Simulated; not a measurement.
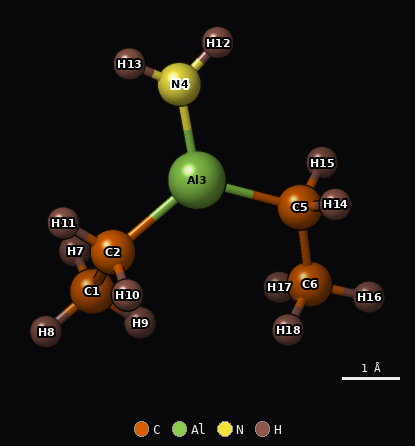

Figure 1. The structure as given in the input (ball-and-stick view, seen at a tilt; atoms are numbered from 1 in the order of the input). Sticks mark near contacts. Bond lengths as drawn: Al–C 1.97 Å, Al–N 1.78 Å, C–C 1.53 Å, C–H 1.09 to 1.10 Å and H–N 1.01 Å.

# Run report: C$_{4}$H$_{12}$AlN, molecular dynamics

The run: molecular dynamics of C$_{4}$H$_{12}$AlN. Method and program: UKS revPBE/6-31G*.

The geometry comes from this level: PBE0-D4/def2-TZVP. Figures and captions count atoms from 1; the log counts them from 0 in places.

**Input**
```yaml
crystal:
  periodic: [false, false, false]
  atoms:
    - {symbol: C, position_ang: [-2.023924, -1.006343, -0.404997]}
    - {symbol: C, position_ang: [-1.494781, -0.236704, 0.809887]}
    - {symbol: Al, position_ang: [0.070600, 0.897266, 0.455041]}
    - {symbol: N, position_ang: [-0.073829, 2.643183, 0.743883]}
    - {symbol: C, position_ang: [1.801367, 0.222743, -0.187169]}
    - {symbol: C, position_ang: [1.811539, -1.201813, -0.743004]}
    - {symbol: H, position_ang: [-2.345686, -0.331943, -1.204350]}
    - {symbol: H, position_ang: [-2.884433, -1.634655, -0.153892]}
    - {symbol: H, position_ang: [-1.261592, -1.664133, -0.831416]}
    - {symbol: H, position_ang: [-1.232322, -0.950796, 1.601779]}
    - {symbol: H, position_ang: [-2.293336, 0.383212, 1.234494]}
    - {symbol: H, position_ang: [0.656152, 3.320423, 0.592217]}
    - {symbol: H, position_ang: [-0.898548, 3.102145, 1.095544]}
    - {symbol: H, position_ang: [2.505328, 0.294094, 0.653668]}
    - {symbol: H, position_ang: [2.194828, 0.922253, -0.935279]}
    - {symbol: H, position_ang: [2.817723, -1.534120, -1.017562]}
    - {symbol: H, position_ang: [1.190504, -1.290412, -1.638863]}
    - {symbol: H, position_ang: [1.422611, -1.923103, -0.018181]}
basis:
  gaussian: {orbitals: "6-31G*"}
magnetization: {spin_polarized: true, initial_magnetization: 0}
hamiltonian: {xc: {name: revPBE}}
md: {timestep: 1 fs, n_steps: 20, ensemble: nvt_nose_hoover, temperature: 700, initial_velocities: maxwell_boltzmann, seed: 813}
```

Run as:
```bash
dft run in.yaml --threads 4 --pin off --events-out ev --progress --plain --max-ram 11315MiB
```

**Log**
```
Functional definition: revPBE
  name "revPBE"
  cite "Zhang & Yang, Phys. Rev. Lett. 80, 890 (1998) doi:10.1103/PhysRevLett.80.890"
  cite "Perdew, Burke & Ernzerhof, Phys. Rev. Lett. 77, 3865 (1996) doi:10.1103/PhysRevLett.77.3865"
  parameter kappa = 1.245
  parameter beta = 0.06672455060314922
  exchange = pbe_x(kappa = kappa, mu = beta*pi^2/3)
  correlation = pbe_c(beta = beta)
1588 factors; their error is unknown
mean field evaluation 1: about -12405.2669 eV, gradient 7.1e1 eV
mean field evaluation 2: about -12358.7416 eV, gradient 1.1e2 eV
mean field evaluation 4: about -12427.6995 eV, gradient 9.1e0 eV
mean field evaluation 8: about -12428.0798 eV, gradient 1.2e-1 eV
mean field evaluation 16: about -12427.9900 eV, gradient 3.6e-4 eV
mean field -12427.98996501 eV, -456.7202072199 hartree, gradient 6.0e-6 eV, S^2 0.000000; 0 other end points of the search recorded, 0 dependent functions left out
the calculation of the forces begins
reference -12427.99001448 eV, -456.7202090380 hartree; 28, 28 occupied and 90, 90 virtual orbitals, 1588 factors
md step     0: t =     0.00 fs  T =   700.0 K  F+E_penalty+E_count = -12427.98996501 eV  E_kin = 1.447712 eV  conserved = -12426.54225302 eV  (32 SCF iters)
these checks for a lower state are left out or cut short: starts, cluster_reference, orbital_swaps, neighbouring_geometries, increment
1588 factors; their error is unknown
mean field -12427.87194100 eV, -456.7158699175 hartree, gradient 2.4e-5 eV, S^2 0.000000; 0 other end points of the search recorded, 0 dependent functions left out
[... from here on the field's lines of each further geometry are left out, up to the last ...]
md step     1: t =     1.00 fs  T =   648.4 K  F+E_penalty+E_count = -12427.87194100 eV  E_kin = 1.340930 eV  conserved = -12426.53101334 eV  (32 SCF iters)
md step     2: t =     2.00 fs  T =   520.7 K  F+E_penalty+E_count = -12427.58854978 eV  E_kin = 1.076877 eV  conserved = -12426.51169773 eV  (31 SCF iters)
md step     3: t =     3.00 fs  T =   435.3 K  F+E_penalty+E_count = -12427.41131203 eV  E_kin = 0.900256 eV  conserved = -12426.51114744 eV  (32 SCF iters)
md step     4: t =     4.00 fs  T =   410.4 K  F+E_penalty+E_count = -12427.36792802 eV  E_kin = 0.848828 eV  conserved = -12426.51931568 eV  (32 SCF iters)
md step     5: t =     5.00 fs  T =   392.1 K  F+E_penalty+E_count = -12427.33624026 eV  E_kin = 0.810900 eV  conserved = -12426.52574217 eV  (32 SCF iters)
md step     6: t =     6.00 fs  T =   332.0 K  F+E_penalty+E_count = -12427.21239825 eV  E_kin = 0.686712 eV  conserved = -12426.52632292 eV  (32 SCF iters)
md step     7: t =     7.00 fs  T =   239.9 K  F+E_penalty+E_count = -12427.00753333 eV  E_kin = 0.496173 eV  conserved = -12426.51224337 eV  (32 SCF iters)
md step     8: t =     8.00 fs  T =   207.0 K  F+E_penalty+E_count = -12426.93122998 eV  E_kin = 0.428151 eV  conserved = -12426.50421543 eV  (33 SCF iters)
md step     9: t =     9.00 fs  T =   277.7 K  F+E_penalty+E_count = -12427.09164791 eV  E_kin = 0.574425 eV  conserved = -12426.51870647 eV  (32 SCF iters)
md step    10: t =    10.00 fs  T =   368.2 K  F+E_penalty+E_count = -12427.28933775 eV  E_kin = 0.761461 eV  conserved = -12426.52990372 eV  (33 SCF iters)
md step    11: t =    11.00 fs  T =   395.0 K  F+E_penalty+E_count = -12427.34362452 eV  E_kin = 0.816952 eV  conserved = -12426.52941539 eV  (33 SCF iters)
md step    12: t =    12.00 fs  T =   360.4 K  F+E_penalty+E_count = -12427.26022708 eV  E_kin = 0.745276 eV  conserved = -12426.51847264 eV  (31 SCF iters)
md step    13: t =    13.00 fs  T =   337.5 K  F+E_penalty+E_count = -12427.20295156 eV  E_kin = 0.698063 eV  conserved = -12426.50919989 eV  (32 SCF iters)
md step    14: t =    14.00 fs  T =   377.2 K  F+E_penalty+E_count = -12427.29403824 eV  E_kin = 0.780147 eV  conserved = -12426.51908879 eV  (31 SCF iters)
md step    15: t =    15.00 fs  T =   422.0 K  F+E_penalty+E_count = -12427.39842065 eV  E_kin = 0.872717 eV  conserved = -12426.53197020 eV  (32 SCF iters)
md step    16: t =    16.00 fs  T =   396.1 K  F+E_penalty+E_count = -12427.33878260 eV  E_kin = 0.819230 eV  conserved = -12426.52698194 eV  (32 SCF iters)
md step    17: t =    17.00 fs  T =   334.3 K  F+E_penalty+E_count = -12427.19364633 eV  E_kin = 0.691355 eV  conserved = -12426.51082588 eV  (32 SCF iters)
md step    18: t =    18.00 fs  T =   328.1 K  F+E_penalty+E_count = -12427.18318881 eV  E_kin = 0.678616 eV  conserved = -12426.51418355 eV  (32 SCF iters)
md step    19: t =    19.00 fs  T =   366.8 K  F+E_penalty+E_count = -12427.27254949 eV  E_kin = 0.758579 eV  conserved = -12426.52478794 eV  (34 SCF iters)
the calculation of the forces begins
reference -12427.31555361 eV, -456.6954230583 hartree; 28, 28 occupied and 90, 90 virtual orbitals, 1588 factors
1588 factors; their error is unknown
mean field evaluation 192: about -12427.4074 eV, gradient 2.9e-1 eV
mean field -12427.31550480 eV, -456.6954212643 hartree, gradient 2.4e-5 eV, S^2 0.000000; 1 other end points of the search recorded, 0 dependent functions left out
the calculation of the forces begins
reference -12427.31555361 eV, -456.6954230583 hartree; 28, 28 occupied and 90, 90 virtual orbitals, 1588 factors
md step    20: t =    20.00 fs  T =   390.2 K  F+E_penalty+E_count = -12427.31550480 eV  E_kin = 0.807076 eV  conserved = -12426.52063717 eV  (34 SCF iters)
```

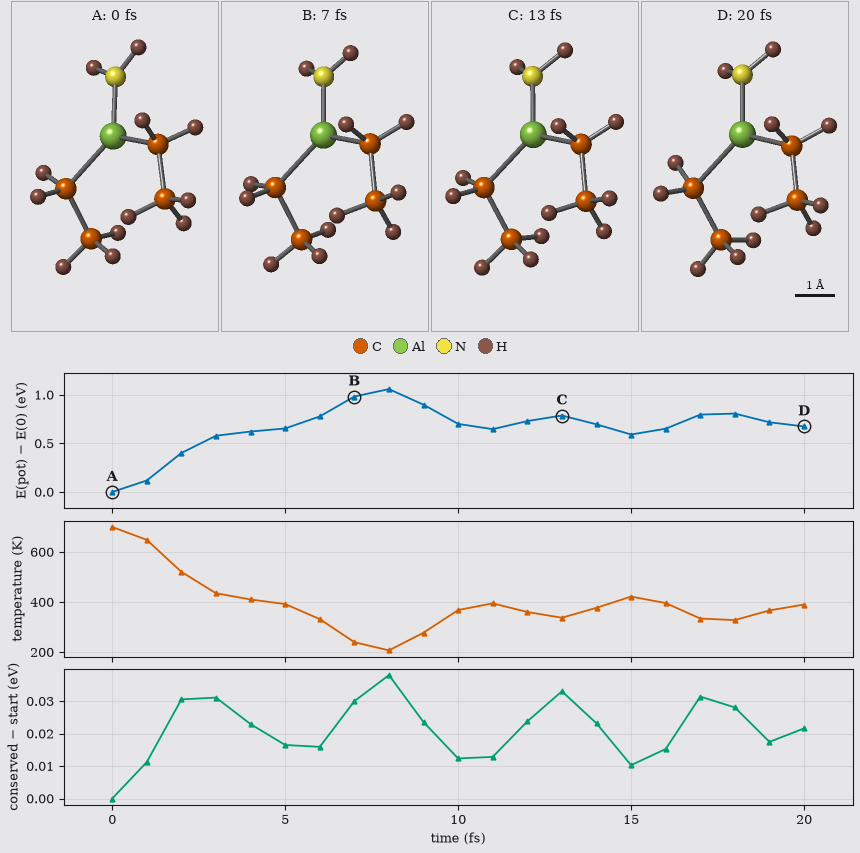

Figure 2. Frames of the molecular dynamics (ball-and-stick, seen at a tilt) above the curves, on which the letters mark them. The trajectory kept here has 21 frames over 20 fs. The temperature starts at 700 K, ranges from 207 to 700 K and averages 371 K over the second half. The potential energy ends 0.674 eV above its first value. The conserved quantity stays within 0.038 eV. After an unweighted best fit of the last frame on the first, the root-mean-square displacement is 0.18 Å, and H11 has moved furthest (0.30 Å).

```
Total energy: -12427.31555361 eV, -456.6954230583 hartree
Atom 0 at    -2.020056    -1.047258    -0.412697 Å, force     0.303524     1.113680     0.167163 eV/Å
Atom 1 at    -1.636204    -0.180933     0.828334 Å, force     0.231352     2.272730     0.000553 eV/Å
Atom 2 at     0.121472     0.901488     0.499519 Å, force    -1.207552    -0.122958    -0.428373 eV/Å
Atom 3 at    -0.123631     2.681435     0.819399 Å, force    -0.163690     0.923400    -0.504715 eV/Å
Atom 4 at     1.810213     0.216548    -0.300218 Å, force     1.766957    -0.218735     0.818078 eV/Å
Atom 5 at     1.895112    -1.251195    -0.786441 Å, force    -1.714390    -0.616915    -0.098552 eV/Å
Atom 6 at    -2.227751    -0.550426    -1.359179 Å, force     0.028402     1.028264    -0.245602 eV/Å
Atom 7 at    -2.881868    -1.644104    -0.296887 Å, force    -1.689362    -1.014986     0.725697 eV/Å
Atom 8 at    -1.261416    -1.752748    -0.705827 Å, force     1.036577    -0.549914     0.219375 eV/Å
Atom 9 at    -1.509568    -0.798413     1.711618 Å, force    -0.019761    -0.595122     0.454035 eV/Å
Atom 10 at    -2.351209     0.710792     1.222344 Å, force     0.839959    -1.965233    -1.272737 eV/Å
Atom 11 at     0.490568     3.406114     0.388114 Å, force    -0.376970    -0.543902     0.454889 eV/Å
Atom 12 at    -1.065106     3.118590     0.960821 Å, force     0.888678    -0.557963    -0.009847 eV/Å
Atom 13 at     2.470787     0.203863     0.621897 Å, force    -0.251510     0.144720    -0.142315 eV/Å
Atom 14 at     2.442213     0.875790    -0.941981 Å, force    -0.655364     0.082728    -0.128645 eV/Å
Atom 15 at     2.849821    -1.658764    -1.110440 Å, force     0.879001     0.356025    -0.020825 eV/Å
Atom 16 at     1.215066    -1.445900    -1.657929 Å, force     0.141479     0.086549     0.430140 eV/Å
Atom 17 at     1.567843    -1.931180     0.042255 Å, force    -0.037330     0.177632    -0.418321 eV/Å
Dipole moment:     0.045788     0.121589    -0.046779 e Å
```

**Trajectory as extended XYZ (Å, eV, eV/Å), 6 of the 21 frames kept, from step=0 to step=20**
```
18
Properties=species:S:1:pos:R:3:forces:R:3 step=0 time_fs=0.0 energy=-12427.98997 temperature=700.0
C    -2.0239   -1.0063   -0.4050   -0.0174  -0.0286  -0.0629
C    -1.4948   -0.2367    0.8099    0.0203   0.0793   0.0956
Al    0.0706    0.8973    0.4550    0.0158  -0.3764  -0.0614
N    -0.0738    2.6432    0.7439   -0.0123   0.1103   0.0148
C     1.8014    0.2227   -0.1872    0.0151   0.1216   0.0436
C     1.8115   -1.2018   -0.7430    0.0027  -0.0659  -0.0270
H    -2.3457   -0.3319   -1.2044   -0.1316   0.2332  -0.2996
H    -2.8844   -1.6347   -0.1539   -0.3412  -0.2524   0.0811
H    -1.2616   -1.6641   -0.8314    0.2380  -0.2432  -0.1573
H    -1.2323   -0.9508    1.6018    0.0701  -0.2516   0.2835
H    -2.2933    0.3832    1.2345   -0.3058   0.1956   0.1615
H     0.6562    3.3204    0.5922    0.4283   0.4145  -0.0946
H    -0.8985    3.1021    1.0955   -0.4883   0.2847   0.2103
H     2.5053    0.2941    0.6537    0.2711   0.0092   0.2772
H     2.1948    0.9223   -0.9353    0.1686   0.2310  -0.2702
H     2.8177   -1.5341   -1.0176    0.3895  -0.1448  -0.1136
H     1.1905   -1.2904   -1.6389   -0.2067  -0.0422  -0.3294
H     1.4226   -1.9231   -0.0182   -0.1164  -0.2742   0.2484
18
Properties=species:S:1:pos:R:3:forces:R:3 step=4 time_fs=4.0 energy=-12427.36793 temperature=410.4
C    -2.0220   -1.0174   -0.4125   -0.1334  -0.6995   0.3129
C    -1.5238   -0.1993    0.8152    0.2144  -1.6290   0.2528
Al    0.1002    0.8987    0.4637   -1.1359  -0.2416   0.0244
N    -0.0951    2.6356    0.7633    0.5961   2.3323  -0.1509
C     1.8068    0.2469   -0.2176   -0.5192  -0.6501   0.4055
C     1.8041   -1.2314   -0.7615    1.4216   0.7214   0.2408
H    -2.3278   -0.2533   -1.1761    0.0738  -0.9460  -0.1105
H    -2.9457   -1.6369   -0.0658    1.2044   0.6740  -0.9036
H    -1.1981   -1.7204   -0.7591   -1.0193   0.5676  -0.2129
H    -1.2746   -0.9827    1.6025   -0.1936   0.6872  -0.2565
H    -2.4760    0.2389    1.1057    0.0001   0.9726   0.8680
H     0.7210    3.2946    0.4927   -1.9424  -0.8744   0.6976
H    -0.9828    3.1338    1.0636    1.5445  -0.4912  -0.4651
H     2.4121    0.2261    0.7229    0.2455   0.1429  -0.4227
H     2.2445    0.9897   -0.9079    0.2173  -0.2171  -0.0298
H     2.9080   -1.3980   -0.9609   -0.9877  -0.7037  -0.1964
H     1.1880   -1.4542   -1.6499    0.1967   0.3885  -0.1458
H     1.4518   -1.9286    0.0177    0.2170  -0.0339   0.0921
18
Properties=species:S:1:pos:R:3:forces:R:3 step=8 time_fs=8.0 energy=-12426.93123 temperature=207.0
C    -2.0207   -1.0339   -0.4159    0.9492   1.7130   0.5755
C    -1.5510   -0.1809    0.8217   -2.1673  -0.0767  -0.1241
Al    0.1234    0.8989    0.4725   -2.0563   0.1475   0.1187
N    -0.1107    2.6450    0.7819    0.1615  -2.7984   0.3067
C     1.8063    0.2632   -0.2433   -0.2333  -0.9052   0.3202
C     1.8119   -1.2524   -0.7765    0.1397   0.7604   0.6184
H    -2.3038   -0.2953   -1.1764   -0.0710  -0.4080  -0.6487
H    -2.8758   -1.5701   -0.0904   -1.2979  -1.0019   0.0110
H    -1.2506   -1.7176   -0.7261    0.5138  -0.5521  -0.7180
H    -1.3395   -0.9354    1.5855    0.0480  -0.1756   0.6828
H    -2.6493    0.2436    1.1052    2.6659   0.0908   0.1032
H     0.5945    3.2079    0.4593    2.2623   2.3873  -0.9338
H    -0.9246    3.1336    0.9885   -1.9470   1.1380   0.5837
H     2.3597    0.1801    0.7363    0.2766   0.2464  -0.6095
H     2.3227    1.0243   -0.8863   -0.1122  -0.6740   0.2290
H     2.8856   -1.3664   -0.9382    0.2545  -0.9637  -0.5124
H     1.2119   -1.5590   -1.6791    0.4244   0.6921   0.4817
H     1.5086   -1.9381    0.0624    0.1890   0.3802  -0.4844
18
Properties=species:S:1:pos:R:3:forces:R:3 step=12 time_fs=12.0 energy=-12427.26023 temperature=360.4
C    -2.0106   -1.0348   -0.4119   -0.4674  -0.2746   0.2678
C    -1.5994   -0.1671    0.8270    2.4527  -1.9864  -0.7912
Al    0.1352    0.8997    0.4819   -2.3281  -0.0195  -0.0304
N    -0.1219    2.6415    0.8004    0.6178   3.2312  -0.9097
C     1.8020    0.2669   -0.2653   -0.2805  -1.8192   0.0387
C     1.8247   -1.2624   -0.7838    1.4831   1.5732   0.7007
H    -2.2887   -0.4000   -1.2653   -0.0278   0.1152  -0.2146
H    -2.9330   -1.6104   -0.1381    0.3376   0.0364  -0.2868
H    -1.2612   -1.7677   -0.7811   -0.0272   0.2262   0.2525
H    -1.4003   -0.8960    1.6472    0.0897   0.0454  -0.0129
H    -2.4923    0.2874    1.1334   -1.4164   1.6523   0.6724
H     0.6208    3.3285    0.3719   -1.6274  -1.3340   1.0726
H    -1.0106    3.2196    0.9639    1.5014  -1.2476  -0.1726
H     2.3550    0.1679    0.6758    0.5909   0.1041   0.4511
H     2.3926    0.9748   -0.8454    0.0765   0.1404  -0.5594
H     2.8849   -1.4706   -0.9865    0.2289  -0.2567  -0.2422
H     1.2796   -1.5696   -1.6616   -0.7384   0.2355  -0.5883
H     1.5854   -1.9077    0.0550   -0.4653  -0.4218   0.3524
18
Properties=species:S:1:pos:R:3:forces:R:3 step=16 time_fs=16.0 energy=-12427.33878 temperature=396.1
C    -2.0055   -1.0364   -0.4064   -1.8296  -1.0097  -1.1916
C    -1.6261   -0.1736    0.8250    0.9451   0.0767   0.7555
Al    0.1340    0.9005    0.4911   -1.9990   0.0612  -0.1351
N    -0.1261    2.6634    0.8109    0.8432  -1.0043  -0.0991
C     1.7969    0.2492   -0.2858    1.6059  -1.1649   0.4980
C     1.8540   -1.2559   -0.7837    1.1174  -0.3108  -0.3456
H    -2.2741   -0.4938   -1.3736    0.2554   0.1624   1.0411
H    -2.9678   -1.6615   -0.2156    1.1366   0.6702  -0.0821
H    -1.2632   -1.7938   -0.8038   -0.1173   0.5999   0.9177
H    -1.4502   -0.8539    1.7118   -0.0857   0.1789  -0.5840
H    -2.4350    0.5271    1.2298    0.6040  -0.6163  -0.8957
H     0.4905    3.3238    0.4001    1.2874   0.8666  -0.4826
H    -0.9634    3.1731    0.9338   -1.6418   0.2883   0.5092
H     2.4228    0.1752    0.6558   -0.2046   0.1478  -0.1660
H     2.4591    0.9281   -0.8718   -0.6148  -0.0866  -0.2559
H     2.9086   -1.6102   -1.0678   -0.7793   0.7138   0.3368
H     1.2637   -1.5323   -1.6936   -0.1688   0.3696   0.5953
H     1.6029   -1.9202    0.0736   -0.3541   0.0572  -0.4161
18
Properties=species:S:1:pos:R:3:forces:R:3 step=20 time_fs=20.0 energy=-12427.31551 temperature=390.2
C    -2.0201   -1.0473   -0.4127    0.3035   1.1137   0.1672
C    -1.6362   -0.1809    0.8283    0.2314   2.2727   0.0006
Al    0.1215    0.9015    0.4995   -1.2076  -0.1230  -0.4284
N    -0.1236    2.6814    0.8194   -0.1637   0.9234  -0.5047
C     1.8102    0.2165   -0.3002    1.7670  -0.2187   0.8181
C     1.8951   -1.2512   -0.7864   -1.7144  -0.6169  -0.0986
H    -2.2278   -0.5504   -1.3592    0.0284   1.0283  -0.2456
H    -2.8819   -1.6441   -0.2969   -1.6894  -1.0150   0.7257
H    -1.2614   -1.7527   -0.7058    1.0366  -0.5499   0.2194
H    -1.5096   -0.7984    1.7116   -0.0198  -0.5951   0.4540
H    -2.3512    0.7108    1.2223    0.8400  -1.9652  -1.2727
H     0.4906    3.4061    0.3881   -0.3770  -0.5439   0.4549
H    -1.0651    3.1186    0.9608    0.8887  -0.5580  -0.0098
H     2.4708    0.2039    0.6219   -0.2515   0.1447  -0.1423
H     2.4422    0.8758   -0.9420   -0.6554   0.0827  -0.1286
H     2.8498   -1.6588   -1.1104    0.8790   0.3560  -0.0208
H     1.2151   -1.4459   -1.6579    0.1415   0.0865   0.4301
H     1.5678   -1.9312    0.0423   -0.0373   0.1776  -0.4183
```

**Summary**

```tsv
quantity	value
outcome	finished
mean temperature over the second half	371 K
trajectory	20 steps, 20 fs
ensemble	nvt_nose_hoover
temperature in the input	700 K
time step	1 fs
potential energy (last step)	−12427.3156 eV
SCF solution under orbital rotations (last step)	stable
largest force (length of the vector) (last step)	2.487 eV/Å
dipole moment (last step)	0.66 D
hardware	4 threads of Intel Xeon, 15 GiB of memory available, shared host
wall time	30 s (CPU time 1.9 min)
peak memory	0.69 GiB
```

So short a trajectory is not equilibrated. The temperature stays far from the 700 K of the thermostat over the second half: the run isn't equilibrated.
